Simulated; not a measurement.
# Squeezing and shearing Pnnm (COD entry) AlH3, size series (192 atoms): runs compared

Aim: relax Pnnm (COD entry) AlH3, size series (192 atoms), then change its volume and shape to read moduli from the stress.

Computed with an electronic-structure code: Kohn-Sham DFT, PBEsol, PAW (set soft_2), plane waves.

## (1) The cell as built

The cell holds 192 atoms: 48 Al and 144 H. Its edges and angles: a = 10.761 Å, b = 14.711 Å, c = 11.550 Å, α = 90.0°, β = 90.0°, γ = 90.0°. It derives from AlH3 (Pnnm, COD entry), repeated 2×2×2. Pnnm (COD entry) AlH3 (cell 5.381, 7.356, 5.775, 90, 90, 90), 2 x 2 x 2 conventional cells; ideal positions.

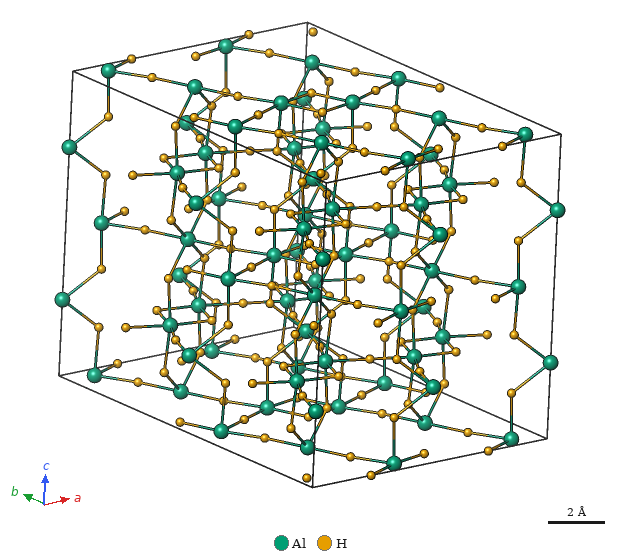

The cell as built. Bonds to atoms that aren't drawn are left out. Some periodic images of atoms are drawn too.

Limits known from the start: Sampling is at Γ alone.

## (2) The reference run

The reference is a single point at the end of the relaxation.

Every strained cell starts from the geometry of this run, and its atoms are relaxed with the cell held.

Its input, with most atom lines left out:

```yaml
crystal:
  lattice:
    - [10.81077, 0.0, 0.0]
    - [0.0, 14.71516, 0.0]
    - [0.0, 0.0, 11.56249]
  atoms:
    - { symbol: Al, position: [1.0, 0.0, 0.25] }
    - { symbol: Al, position: [0.25, 0.25, 0.0] }
    - { symbol: Al, position: [0.39468, 0.04307, 0.0] }
    - { symbol: Al, position: [0.10532, 0.45693, 0.0] }
    - { symbol: Al, position: [0.35532, 0.29307, 0.25] }
    - { symbol: Al, position: [0.14468, 0.20693, 0.25] }
    - { symbol: H, position: [1.0, 0.25, 0.25] }
    [... atom lines 8 to 192 left out ...]
kpoints:
  mp_grid: { grid: [1, 1, 1] }
hamiltonian:
  xc: pbesol
scf:
  occupations: { method: fermi_dirac, width: 0.025 }
output:
  forces: true
  stress: true
  populations: true
  dos:
    method: { smearing: { sigma: 0.1 } }
    de: 0.1
    projected: { site_lists: { Al: [Al], H: [H] } }
  eigenvalues: true
  write_density: true
  write_potential: true
  volumetric_format: npy
  elf: true
```

| Item | Value |
| --- | --- |
| free energy per atom | -142.8534 eV/atom |
| r.m.s. force component | 0.00322 eV/Å |
| pressure | 0.02 GPa |

Filled and empty levels are parted by 3.18 eV at Γ alone; the mesh holds the band edges only if they fold onto it, so the gap at this level can be narrower or closed, while semilocal functionals tend to narrow gaps against experiment.

## (3) The runs

Each row is one run, on 4 threads of AMD EPYC 9R45, shared host. The free energy is the program's total, comparable only between runs with the same functional, potentials and atoms.

```tsv
run	atoms	outcome	ionic steps, all passes	free energy (eV)	time	host memory (GiB)
Single point at the start	192	converged	-	-27421.337	3.5 s	1.9
Cell and atoms relaxed	192	converged	6	-27427.855	25 s	2.0
Single point at the relaxed geometry	192	converged	-	-27427.855	7.5 s	2.0
Volume -3 %	192	converged	2	-27427.623	11 s	2.0
Volume +3 %	192	converged	2	-27427.642	12 s	2.0
Volume -6 %	192	converged	3	-27426.927	15 s	1.9
Volume +6 %	192	converged	3	-27427.049	18 s	2.1
Volume -10 %	192	converged	4	-27425.184	21 s	1.8
Stretched by 1 % along x	192	converged	2	-27427.805	12 s	2.0
Compressed by 1 % along x	192	converged	2	-27427.801	12 s	2.0
Sheared by 2 % in xy	192	converged	2	-27427.777	12 s	2.0
```

In some runs the program notes that the SCF threshold is loose for the stress.

## (4) Pressure against volume

Atoms are relaxed at each volume, in the scaled cell.

```tsv
volume change (%)	volume (Å³/atom)	energy change (meV/atom)	pressure (GPa)	largest move on relaxing (Å)	bonds	gap (eV)
-10	8.622	13.91	4.89	0.13	288	3.46
-6	9.005	4.83	2.82	0.05	288	3.36
-3	9.293	1.21	1.44	0.02	288	3.28
+0	9.580	0.00	0.02	-	288	3.18
+3	9.868	1.11	-1.22	0.02	288	3.09
+6	10.155	4.20	-2.25	0.05	288	3.01
```

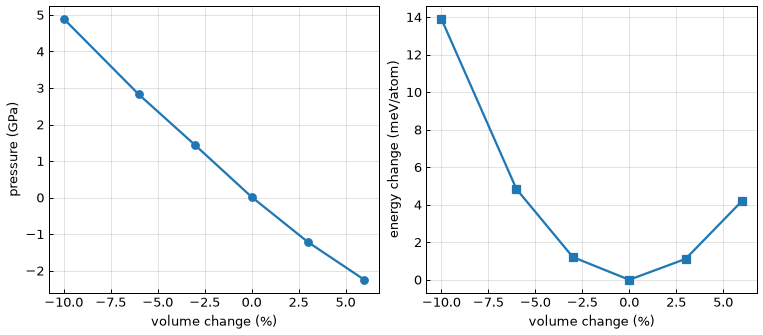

Pressure and energy against volume.

## (5) Uniaxial strain and shear

Stress (GPa, compression positive) less that of the relaxed cell, atoms relaxed:

```tsv
strain	xx	yy	zz	xy	energy change (meV/atom)
stretched by 1 % along x	-0.911	-0.405	-0.102	0.000	0.26
compressed by 1 % along x	0.907	0.396	0.064	0.000	0.28
sheared by 2 % in xy	-0.022	-0.005	-0.020	-0.632	0.41
```

## (6) Outcome

The bulk modulus, from the slope of pressure against ln V over the three points nearest the relaxed volume, is 44.2 GPa; between neighbouring points the slope runs 48, 44, 46, 42 and 36 GPa from the smallest volume up, without a steady fall, so no pressure derivative is given. The gap goes from 3.46 eV at the smallest volume to 3.01 eV at the largest, -2.8 eV per unit of ln V by a straight line, on the run's k-points. In the Cartesian axes of the cell, finite differences give C11 = 90.9, C12 = 40.0, C13 = 8.32 and C66 = 31.6 GPa (the shear of 2 % is the engineering strain, εxy = 0.01).

Caveats: Strains are finite and relaxations stop at the force tolerance of the input, which can leave moduli too stiff; they are those of a static cell at zero temperature. Volumes are changed with the cell's shape held, so in an anisotropic solid the modulus lies over the one under free hydrostatic load. The program notes that the SCF threshold of the relaxations is loose for the stress.

The DFT runs together took 2.5 min of wall time.

[Logs are printed without paths, hosts, clocks, repeated set-up lines and the standing remarks that a program may print on its own settings, such as how far it seeks lower states.]

[Hosts, paths, dates, database ids (printed as entryN), source tags and the programs' standing remarks are cut or masked in the printed files.]
